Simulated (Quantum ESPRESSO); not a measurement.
# Density of states of CH₃Cl by PBEsol and LDA

CH₃Cl (space group Cmc2₁, No. 36); a = 6.501 Å, b = 5.121 Å and c = 7.652 Å. The same cell was run in Quantum ESPRESSO with PBEsol and LDA. Each set counts from its own valence-band top. Curves are smoothed (Gaussian, σ = 0.1 eV).

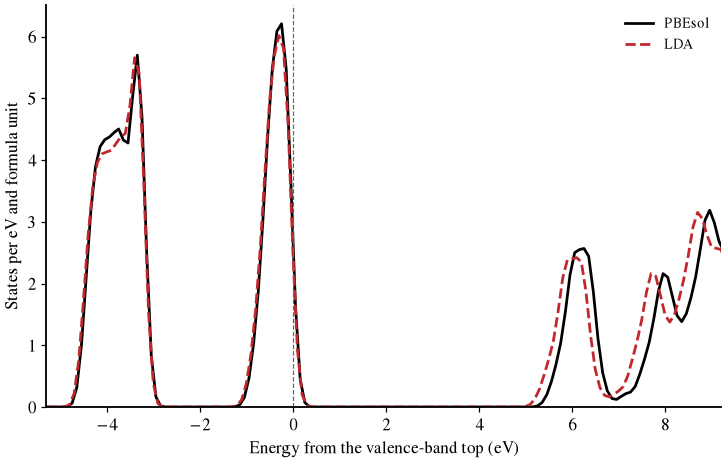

Means are taken over the group of filled bands that holds most of a shell.

```
 level  gap (eV)  mean energy of filled C 2p (eV)
PBEsol      5.46                            −3.81
   LDA      5.25                            −3.81
```

The gap is 0.22 eV wider with PBEsol. The mean energies in the table differ by less than 0.1 eV.

The run says nothing on whether this crystal structure is the stable one.

Values given without a source come from calculations.

Measured cost of this study's runs, whether or not they are used above (H3CCl, 10 atoms, k-mesh 6×6×4, cutoff 544.2 eV), all on 4 MPI ranks of Arm Neoverse V1, shared host:

| program | run | level | wall time |
| --- | --- | --- | --- |
| Quantum ESPRESSO's pw.x | SCF | PBEsol | 20 s |
| Quantum ESPRESSO's projwfc.x | projections | PBEsol | 2 s |
| Quantum ESPRESSO's pw.x | SCF | LDA | 19 s |
| Quantum ESPRESSO's projwfc.x | projections | LDA | 2 s |

Each time is that of one step. Some steps read the files of earlier runs, which need not all be listed here.

[This study's Quantum ESPRESSO runs used version 7.5.]
